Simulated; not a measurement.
## Preparing Cs2ThCl6 (P-3m1) as a host crystal

Aim: the runs on the perfect crystal Cs2ThCl6 (P-3m1) that a defect calculation needs first.

Main program and level: unnamed code; plane-wave PAW DFT, PBEsol; relaxation of the defect-free supercell from random displacements, a test of the host's stability.

## 1. Set-up

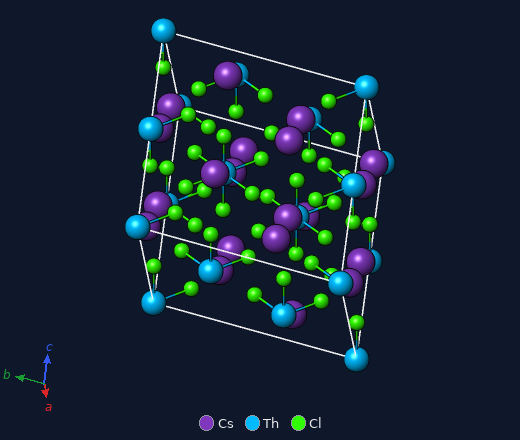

Start, viewed from a free direction; caesium purple, thorium blue, chlorine green. Some periodic images of atoms are drawn too.

The cell holds 54 atoms: 12 Cs, 6 Th and 36 Cl. Cell: a = 13.079 Å, b = 13.079 Å, c = 12.031 Å, α = 90.0°, β = 90.0°, γ = 120.0°.

## 2. Defect free supercell relaxed from displaced atoms

The input displaces the atoms at random before the relaxation, so that it can leave a symmetric saddle if there is one.

Contents of pristine.rattled/input.yaml:

```yaml
crystal:
  lattice:
    - [11.3266484547, 6.5394435343, 0.0]
    - [-11.3266484547, 6.5394435343, 0.0]
    - [0.0, 0.0, 12.03125798]
  atoms:
    - { symbol: Cs, position: [0.0, 0.3333333333, 0.132404449] }
    - { symbol: Cs, position: [0.3333333333, 0.0, 0.132404449] }
    - { symbol: Cs, position: [0.6666666667, 0.6666666666, 0.132404449] }
    - { symbol: Cs, position: [0.0, 0.6666666667, 0.3675955511] }
    - { symbol: Cs, position: [0.3333333333, 0.3333333334, 0.3675955511] }
    - { symbol: Cs, position: [0.6666666667, 0.0, 0.3675955511] }
    - { symbol: Th, position: [0.0, 0.0, 0.0] }
    - { symbol: Th, position: [0.3333333333, 0.6666666667, 0.0] }
    - { symbol: Th, position: [0.6666666667, 0.3333333333, 0.0] }
    - { symbol: Cl, position: [0.0, 0.1707206798, 0.3789851097] }
    - { symbol: Cl, position: [0.3333333333, 0.8373873465, 0.3789851097] }
    - { symbol: Cl, position: [0.6666666667, 0.5040540131, 0.3789851097] }
    - { symbol: Cl, position: [0.1626126535, 0.4959459869, 0.3789851097] }
    - { symbol: Cl, position: [0.4959459869, 0.1626126535, 0.3789851097] }
    - { symbol: Cl, position: [0.8292793202, 0.8292793202, 0.3789851097] }
    - { symbol: Cl, position: [0.1707206798, 0.0, 0.3789851097] }
    - { symbol: Cl, position: [0.5040540131, 0.6666666667, 0.3789851097] }
    - { symbol: Cl, position: [0.8373873465, 0.3333333333, 0.3789851097] }
    - { symbol: Cl, position: [0.0, 0.8292793202, 0.1210148903] }
    - { symbol: Cl, position: [0.3333333333, 0.4959459869, 0.1210148903] }
    - { symbol: Cl, position: [0.6666666667, 0.1626126535, 0.1210148903] }
    - { symbol: Cl, position: [0.1707206798, 0.1707206798, 0.1210148903] }
    - { symbol: Cl, position: [0.5040540131, 0.8373873465, 0.1210148903] }
    - { symbol: Cl, position: [0.8373873465, 0.5040540131, 0.1210148903] }
    - { symbol: Cl, position: [0.1626126535, 0.6666666667, 0.1210148903] }
    - { symbol: Cl, position: [0.4959459869, 0.3333333333, 0.1210148903] }
    - { symbol: Cl, position: [0.8292793202, 0.0, 0.1210148903] }
    - { symbol: Cs, position: [0.0, 0.3333333333, 0.632404449] }
    - { symbol: Cs, position: [0.3333333333, 0.0, 0.632404449] }
    - { symbol: Cs, position: [0.6666666667, 0.6666666666, 0.632404449] }
    - { symbol: Cs, position: [0.0, 0.6666666667, 0.867595551] }
    - { symbol: Cs, position: [0.3333333333, 0.3333333334, 0.867595551] }
    - { symbol: Cs, position: [0.6666666667, 0.0, 0.867595551] }
    - { symbol: Th, position: [0.0, 0.0, 0.5] }
    - { symbol: Th, position: [0.3333333333, 0.6666666667, 0.5] }
    - { symbol: Th, position: [0.6666666667, 0.3333333333, 0.5] }
    - { symbol: Cl, position: [0.0, 0.1707206798, 0.8789851097] }
    - { symbol: Cl, position: [0.3333333333, 0.8373873465, 0.8789851097] }
    - { symbol: Cl, position: [0.6666666667, 0.5040540131, 0.8789851097] }
    - { symbol: Cl, position: [0.1626126535, 0.4959459869, 0.8789851097] }
    - { symbol: Cl, position: [0.4959459869, 0.1626126535, 0.8789851097] }
    - { symbol: Cl, position: [0.8292793202, 0.8292793202, 0.8789851097] }
    - { symbol: Cl, position: [0.1707206798, 0.0, 0.8789851097] }
    - { symbol: Cl, position: [0.5040540131, 0.6666666667, 0.8789851097] }
    - { symbol: Cl, position: [0.8373873465, 0.3333333333, 0.8789851097] }
    - { symbol: Cl, position: [0.0, 0.8292793202, 0.6210148903] }
    - { symbol: Cl, position: [0.3333333333, 0.4959459869, 0.6210148903] }
    - { symbol: Cl, position: [0.6666666667, 0.1626126535, 0.6210148903] }
    - { symbol: Cl, position: [0.1707206798, 0.1707206798, 0.6210148903] }
    - { symbol: Cl, position: [0.5040540131, 0.8373873465, 0.6210148903] }
    - { symbol: Cl, position: [0.8373873465, 0.5040540131, 0.6210148903] }
    - { symbol: Cl, position: [0.1626126535, 0.6666666667, 0.6210148903] }
    - { symbol: Cl, position: [0.4959459869, 0.3333333333, 0.6210148903] }
    - { symbol: Cl, position: [0.8292793202, 0.0, 0.6210148903] }
basis:
  ecutwfc: 420
  xc_grid: 2
hamiltonian:
  xc: pbesol
kpoints:
  mp_grid: { grid: [1, 1, 1] }
scf:
  occupations: { method: fermi_dirac, width: 0.01 }
  max_iter: 100
  lower_state_search: "off"
output:
  forces: true
relax:
  f_tol: 0.015
  max_steps: 120
  random_displacement: { amplitude: 0.06, seed: 2084 }
checkpoint:
  write: "../pristine.rattled.run"
  compress: false
  write_wavefunctions: false
  write_every: 100000
```

The run is started by

```bash
$ dft run input.yaml --threads 8 --pin off --max-ram 15073MiB --backend cpu --events-out ev --progress --plain --runs-dir out
```

Numbers of over 12 decimals in the logs are rounded to 6 here.

The program printed:

```text
[... repeated set-up lines and file paths are left out, and long positions are rounded to six places ...]
Engine: dft, x86_64-unknown-linux-gnu
Pseudopotentials: kind: paw
Pseudopotential: Cs, paw, valence charge 9, recommended cutoff 420 eV (normal), Cs.paw
Pseudopotential: Th, paw, valence charge 12, recommended cutoff 420 eV (normal), Th.paw
Pseudopotential: Cl, paw, valence charge 7, recommended cutoff 420 eV (normal), Cl.paw
Functional definition: PBEsol
  exchange = pbesol_x
  correlation = pbesol_c
Crystal: 54 atoms, lattice volume = 1782.310 Å³
Basis set: ecut = 420 eV, 34841 PW (Γ), exchange–correlation on 180×180×162 points (8 copies of the dense FFT grid, shifted against one another)
Bands: 270, of which v1, the nominal top of the filled ones, is band 216 counted from 1 (215 counted from 0)
Symmetry: 1 space group operations
k-points: 1
Non-local potential: Cs, projectors of the file, l = 0: 3, l = 1: 2, l = 2: 2, l = 3: 2
Non-local potential: Th, projectors of the file, l = 0: 3, l = 1: 2, l = 2: 2, l = 3: 3
Non-local potential: Cl, projectors of the file, l = 0: 2, l = 1: 2, l = 2: 2
PAW form: soft (Blöchl's): semilocal exchange-correlation on the pseudo side does not see the compensation charge
PAW frozen core: Cs, regenerated for the run's functional, and the local potential with it (the file was generated under x = pbe(κ = 0.804, μ = 0.219515), c = pbe(β = 0.066725))
PAW frozen core: Th, regenerated for the run's functional, and the local potential with it (the file was generated under x = pbe(κ = 0.804, μ = 0.219515), c = pbe(β = 0.066725))
PAW frozen core: Cl, regenerated for the run's functional, and the local potential with it (the file was generated under x = pbe(κ = 0.804, μ = 0.219515), c = pbe(β = 0.066725))
PAW one-centre angular grid: Cs, 194 points (default); XC on 64 Gauss nodes
PAW one-centre angular grid: Th, 590 points (default); XC on 64 Gauss nodes
PAW one-centre angular grid: Cl, 110 points (default); XC on 64 Gauss nodes
Initial density: superposition of atomic densities (neutral atoms: chi_scale 0, normalization atom), corrected by the library's trained network
Initial wavefunctions: pseudopotential atomic-orbital guess
Functional: x = pbesol(κ = 0.804, μ = 0.123457), c = pbesol(β = 0.046)
SCF iter   1: F=—  HF=-183671.610968 eV  |F-HF|=—  |Δ(HF+E_count)|=         —  Δρ=3.92e-3  dr2=5.33e-1  ethr=1.77e-3  ⟨swp⟩=8.0  Hψ=1217  notcnv=0
preconditioner: auto → Resta (q_TF=auto, 2.154 Å⁻¹)  ε∞=3.9  [insulator: Δε(μ)=4.408 eV  Ē_g=10.200 eV  σ=0.010 eV  W_gap=1.00  n_scr=302 (ndim 8)  ℏωp=17.5 eV  f_vac=0.027  D(μ)=0.00/eV (n_scr^D=0)  ε∞_Penn≈3.9]
SCF iter   2: F=—  HF=-183671.491146 eV  |F-HF|=—  |Δ(HF+E_count)|=   1.20e-1  Δρ=1.14e-3  dr2=2.93e-2  ethr=1.23e-4  ⟨swp⟩=3.0  Hψ=449  notcnv=0  defer=39
SCF iter   3: F=—  HF=-183671.490269 eV  |F-HF|=—  |Δ(HF+E_count)|=   8.78e-4  Δρ=5.97e-4  dr2=6.95e-3  ethr=6.78e-6  ⟨swp⟩=3.0  Hψ=437  notcnv=0  defer=39
SCF iter   4: F=—  HF=-183671.491536 eV  |F-HF|=—  |Δ(HF+E_count)|=   1.27e-3  Δρ=1.07e-4  dr2=3.12e-4  ethr=1.61e-6  ⟨swp⟩=2.0  Hψ=444  notcnv=0  defer=39
SCF iter   5: F=—  HF=-183671.492775 eV  |F-HF|=—  |Δ(HF+E_count)|=   1.24e-3  Δρ=2.81e-5  dr2=1.79e-5  ethr=7.23e-8  ⟨swp⟩=2.0  Hψ=375  notcnv=0  defer=39
SCF iter   6: F=-183671.492798 eV  HF=-183671.492800 eV  |F-HF|=1.07e-6  |Δ(HF+E_count)|=   2.49e-5  Δρ=1.00e-5  dr2=3.81e-6  ethr=1.30e-9  ⟨swp⟩=4.0  Hψ=922  notcnv=0
SCF 1 converged in 6 iterations: F = -183671.492798 eV  dr2 = 3.81e-6
  greatest PAW one-centre occupation: 0.980 electrons in one spin orbital (limit 2), on the Th atom at site 35 (counted from 0), in its partial waves of l = 0
relax step   1: F+E_penalty+E_count = -183671.49279849 eV  Δ(F+E_penalty+E_count) = +0.000e0 eV  max|allowed force component| = 8.768e-1 eV/Å  Δτ_max = 0.0000 Å  (6 SCF iters, dr2 threshold 5.63e-6 eV, accepted)
[... the SCF cycles and remarks between the steps are left out from here to the last step ...]
relax step   2: F+E_penalty+E_count = -183671.82009152 eV  Δ(F+E_penalty+E_count) = -3.273e-1 eV  max|allowed force component| = 1.444e-1 eV/Å  Δτ_max = 0.0903 Å  (6 SCF iters, dr2 threshold 4.80e-5 eV, accepted)
relax step   3: F+E_penalty+E_count = -183671.86132849 eV  Δ(F+E_penalty+E_count) = -4.124e-2 eV  max|allowed force component| = 9.268e-3 eV/Å  Δτ_max = 0.0736 Å  (6 SCF iters, dr2 threshold 1.30e-6 eV, accepted)
iter 1 solved again at ethr=2.74e-10 eV; its pass at ethr=3.10e-3 eV (dr2=1.18e-6 eV) is discarded
SCF iter   1: F=—  HF=-183671.861332 eV  |F-HF|=—  |Δ(HF+E_count)|=         —  Δρ=6.88e-6  dr2=1.18e-6  ethr=2.74e-10  ⟨swp⟩=1.0  Hψ=630  notcnv=0  defer=31
SCF iter   2: F=—  HF=-183671.861328 eV  |F-HF|=—  |Δ(HF+E_count)|=   3.92e-6  Δρ=3.67e-6  dr2=3.40e-7  ethr=2.74e-10  ⟨swp⟩=2.0  Hψ=383  notcnv=0  defer=31
SCF iter   3: F=-183671.861329 eV  HF=-183671.861329 eV  |F-HF|=1.20e-7  |Δ(HF+E_count)|=   6.73e-7  Δρ=1.46e-6  dr2=8.13e-8  ethr=2.31e-11  ⟨swp⟩=4.0  Hψ=893  notcnv=0
SCF 4 converged in 3 iterations: F = -183671.861329 eV  dr2 = 8.13e-8
relax step   4: F+E_penalty+E_count = -183671.86132903 eV  Δ(F+E_penalty+E_count) = -5.386e-7 eV  max|allowed force component| = 9.313e-3 eV/Å  Δτ_max = 0.0000 Å  (3 SCF iters, accepted)
SCF converged after 3 iterations
Free energy (F): -183671.861329 eV
Harris-Foulkes:  -183671.861329 eV  (|F-HF|=1.20e-7)
Internal energy: -183671.861329 eV  (E = F + TS)
E sigma→0 (E₀):  -183671.861329 eV
Fermi energy:    4.784684 eV
--- Per-component energies (eV) ---
  E_band       = -1927.223580
  E_kinetic    = 8865.385073
  E_local      = -16233.373586  (includes V_loc(G=0)·N_el)
  E_nonlocal   = 2378.415962
  E_hartree    = 5234.996173
  E_xc         = -8211.061286
  E_vxc        = -6957.964888  (∫ρ·V_xc dr)
  E_paw        = -154150.343453  (= ΣΔE_a)
  E_vpaw       = -449.682403  (= ΣTr[D̂ρ^β])
  E_aug_tail   = 0.003354  (compensation charges beyond the density's cutoff)
  E_ewald      = -21561.261015
  E_core_change = 5.377448  (= ΣΔE_core)
  E_smearing   = -0.000000  (= −TS)
  E_closure    = 0.000000  (closes the sum)
  Σ components = -183671.861329   (vs F -183671.861329, Δ=0.00e0)
--- Forces (eV/Å), atoms counted from 1 ---
  atom   1  Cs    -0.00114784    -0.00513905     0.00471816
  atom   2  Cs     0.00463533    -0.00201092     0.00397735
  atom   3  Cs     0.00104307    -0.00051882     0.00307169
  atom   4  Cs    -0.00267479     0.00074249     0.00931402
  atom   5  Cs    -0.00283757     0.00099660     0.00246002
  atom   6  Cs     0.00352447    -0.00245058    -0.00027965
  atom   7  Th     0.00126736     0.00004795     0.00025228
  atom   8  Th    -0.00808160     0.00513344    -0.00562168
  atom   9  Th    -0.00231918     0.00157516    -0.00183802
  atom  10  Cl     0.00561653     0.00150479     0.00331414
  atom  11  Cl     0.00224994    -0.00047327     0.00147683
  atom  12  Cl     0.00513171    -0.00298400     0.00167896
  atom  13  Cl     0.00207276     0.00386586    -0.00121854
  atom  14  Cl    -0.00125802     0.00194732     0.00234940
  atom  15  Cl     0.00413329     0.00373070     0.00188830
  atom  16  Cl    -0.00094546    -0.00344192    -0.00237390
  atom  17  Cl    -0.00310135     0.00207255     0.00188107
  atom  18  Cl    -0.00594215    -0.00354257     0.00019168
  atom  19  Cl     0.00011592    -0.00302770    -0.00013149
  atom  20  Cl     0.00074810    -0.00305464    -0.00091989
  atom  21  Cl    -0.00263594     0.00148689    -0.00257922
  atom  22  Cl     0.00223506    -0.00448763    -0.00181256
  atom  23  Cl    -0.00356247    -0.00425951    -0.00121317
  atom  24  Cl    -0.00246324    -0.00071994    -0.00186493
  atom  25  Cl     0.00054466    -0.00029215    -0.00392506
  atom  26  Cl     0.00149327    -0.00176759    -0.00108139
  atom  27  Cl     0.00466524     0.00203756    -0.00409219
  atom  28  Cs     0.00218404     0.00186603    -0.00490106
  atom  29  Cs    -0.00678886     0.00395196     0.00010050
  atom  30  Cs    -0.00394768    -0.00128326    -0.00152749
  atom  31  Cs    -0.00554556     0.00279485    -0.00057186
  atom  32  Cs    -0.00052391     0.00154523    -0.00053378
  atom  33  Cs     0.00599389     0.00257073    -0.00349269
  atom  34  Th    -0.00185894     0.00393359     0.00705388
  atom  35  Th    -0.00150671    -0.00164671     0.00010557
  atom  36  Th     0.00239573     0.00101423    -0.00359141
  atom  37  Cl    -0.00176507    -0.00128401     0.00204018
  atom  38  Cl     0.00525465    -0.00398085    -0.00066147
  atom  39  Cl     0.00543642     0.00105290     0.00170478
  atom  40  Cl     0.00212315    -0.00070781     0.00169366
  atom  41  Cl     0.00219528     0.00014714    -0.00344955
  atom  42  Cl    -0.00160121     0.00298526    -0.00245501
  atom  43  Cl    -0.00424417    -0.00463890     0.00447095
  atom  44  Cl    -0.00036806    -0.00015037     0.00080015
  atom  45  Cl     0.00490574    -0.00131855    -0.00278095
  atom  46  Cl    -0.00314436     0.00173933    -0.00284206
  atom  47  Cl    -0.00036577     0.00399280     0.00241679
  atom  48  Cl    -0.00164944     0.00107289     0.00013659
  atom  49  Cl    -0.00253172    -0.00350670    -0.00152507
  atom  50  Cl    -0.00260823     0.00112857     0.00406615
  atom  51  Cl     0.00277577    -0.00490376     0.00015293
  atom  52  Cl     0.00198943     0.00181213     0.00160239
  atom  53  Cl     0.00097931     0.00383674    -0.00286445
  atom  54  Cl    -0.00029444     0.00100043    -0.00271087
  max |Σ_I F_I| component: 5.90e-5 eV/Å
--- Relaxed structure (4 steps of the walk, 4 accepted, 0 SCFs on fresh bases) ---
  F+E_penalty+E_count = -183671.86132903 eV   max|allowed force component| = 9.313e-3 eV/Å
  atoms:
    - { symbol: Cs, position: [0.000549, 0.333834, 0.132479] }
    - { symbol: Cs, position: [0.333119, 0.000732, 0.132684] }
    - { symbol: Cs, position: [0.666660, 0.667109, 0.132721] }
    - { symbol: Cs, position: [-0.000121, 0.666322, 0.366888] }
    - { symbol: Cs, position: [0.333054, 0.332770, 0.367862] }
    - { symbol: Cs, position: [0.666645, 0.000492, 0.367983] }
    - { symbol: Th, position: [0.000111, 0.000399, 6.06622719642255e-5] }
    - { symbol: Th, position: [0.333612, 0.666960, 0.000603] }
    - { symbol: Th, position: [0.666497, 0.333648, 0.001051] }
    - { symbol: Cl, position: [-0.001448, 0.170103, 0.379271] }
    - { symbol: Cl, position: [0.332830, 0.836922, 0.378950] }
    - { symbol: Cl, position: [0.666011, 0.503865, 0.379792] }
    - { symbol: Cl, position: [0.161788, 0.495268, 0.379250] }
    - { symbol: Cl, position: [0.496254, 0.162220, 0.379556] }
    - { symbol: Cl, position: [0.828604, 0.828974, 0.379048] }
    - { symbol: Cl, position: [0.170964, 0.000491, 0.379349] }
    - { symbol: Cl, position: [0.503436, 0.665666, 0.378987] }
    - { symbol: Cl, position: [0.837603, 0.333834, 0.379938] }
    - { symbol: Cl, position: [0.001458, 0.830504, 0.121348] }
    - { symbol: Cl, position: [0.333921, 0.496300, 0.121306] }
    - { symbol: Cl, position: [0.667086, 0.162984, 0.121725] }
    - { symbol: Cl, position: [0.170610, 0.171661, 0.121009] }
    - { symbol: Cl, position: [0.504769, 0.837642, 0.121374] }
    - { symbol: Cl, position: [0.837410, 0.504803, 0.121677] }
    - { symbol: Cl, position: [0.162758, 0.666598, 0.121747] }
    - { symbol: Cl, position: [0.495746, 0.333380, 0.122195] }
    - { symbol: Cl, position: [0.829336, 0.000297, 0.121134] }
    - { symbol: Cs, position: [-0.000521, 0.333072, 0.633357] }
    - { symbol: Cs, position: [0.332969, -0.001185, 0.632694] }
    - { symbol: Cs, position: [0.666868, 0.666583, 0.633054] }
    - { symbol: Cs, position: [0.000122, 0.666305, 0.867920] }
    - { symbol: Cs, position: [0.333149, 0.333242, 0.867532] }
    - { symbol: Cs, position: [0.665892, 0.000214, 0.868220] }
    - { symbol: Th, position: [-0.000457, -0.000337, 0.500023] }
    - { symbol: Th, position: [0.332917, 0.666117, 0.499884] }
    - { symbol: Th, position: [0.666468, 0.333335, 0.500795] }
    - { symbol: Cl, position: [-0.000292, 0.170890, 0.878923] }
    - { symbol: Cl, position: [0.333374, 0.838023, 0.880061] }
    - { symbol: Cl, position: [0.665441, 0.503800, 0.879879] }
    - { symbol: Cl, position: [0.162766, 0.496482, 0.879394] }
    - { symbol: Cl, position: [0.495858, 0.162726, 0.880144] }
    - { symbol: Cl, position: [0.829333, 0.828635, 0.879947] }
    - { symbol: Cl, position: [0.171145, 0.001029, 0.878893] }
    - { symbol: Cl, position: [0.504027, 0.667192, 0.878928] }
    - { symbol: Cl, position: [0.837516, 0.334464, 0.879815] }
    - { symbol: Cl, position: [-6.218393453955029e-5, 0.829015, 0.620963] }
    - { symbol: Cl, position: [0.332550, 0.495215, 0.620964] }
    - { symbol: Cl, position: [0.666954, 0.162691, 0.621738] }
    - { symbol: Cl, position: [0.170213, 0.170564, 0.620969] }
    - { symbol: Cl, position: [0.503828, 0.837001, 0.620684] }
    - { symbol: Cl, position: [0.836932, 0.504579, 0.621660] }
    - { symbol: Cl, position: [0.162287, 0.666383, 0.621001] }
    - { symbol: Cl, position: [0.495129, 0.332277, 0.621693] }
    - { symbol: Cl, position: [0.828948, -0.000897, 0.621789] }
```

The job ended after 17 s (8 threads of Intel Xeon Platinum 8375C at 2.90GHz (Ice Lake), shared host; peak memory 1.9 GiB).

Step by step:

| step | energy less that of the first step (eV) | largest force component (eV/Å) |
| --- | --- | --- |
| 1 | 0.0000 | 0.8768 |
| 2 | -0.3273 | 0.1444 |
| 3 | -0.3685 | 0.0093 |
| 4 | -0.3685 | 0.0093 |

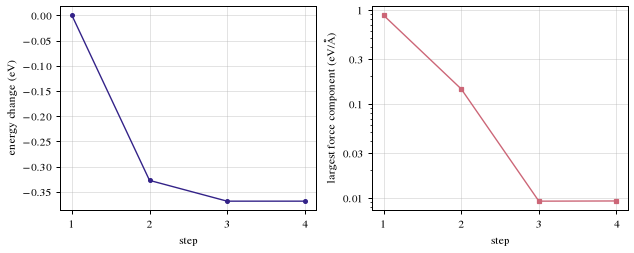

Energy and largest force along the relaxation.

The atoms that moved most (Å, from the sites as typed, ahead of the random displacement, the mean shift of all atoms taken out):

| atom | dx | dy | dz | length |
| --- | --- | --- | --- | --- |
| Cl19 | 0.004 | 0.018 | -0.001 | 0.019 |
| Cl10 | -0.008 | -0.013 | -0.001 | 0.015 |
| Cs29 | 0.011 | -0.009 | -0.001 | 0.015 |
| Cl39 | -0.009 | -0.009 | 0.006 | 0.014 |
| Cl45 | -0.010 | 0.009 | 0.005 | 0.014 |
| Cs4 | 0.004 | -0.002 | -0.013 | 0.014 |
| Cl53 | 0.005 | -0.011 | 0.003 | 0.013 |
| Cl43 | -0.005 | 0.010 | -0.006 | 0.013 |

The relaxation ends 6.8 meV an atom lower than the displaced start, with a largest force component of 0.0093 eV/Å.

## 3. Results

```
symmetric supercell less the displaced and relaxed one : -0.001 eV
```

What this shows: The energy fell by 0.369 eV from the randomly displaced start; against the sites as typed, Cl19 ends farthest off, by 0.02 Å, once the mean shift is taken out. The displaced cell ends within 0.01 eV of the symmetric one, so no lower structure shows in this supercell. All at zero temperature.

[Logs are printed without paths, hosts, clocks, repeated set-up lines and the standing remarks that a program may print on its own settings, such as how far it seeks lower states.]

[Hosts, paths, dates, database ids (printed as entryN), source tags and the programs' standing remarks are cut or masked in the printed files.]

[Runs of the host that timed out are not shown.]

[For some hosts the program warned that the k-mesh of the response run may be too coarse for force constants and the static dielectric constant; such warnings are not always shown.]
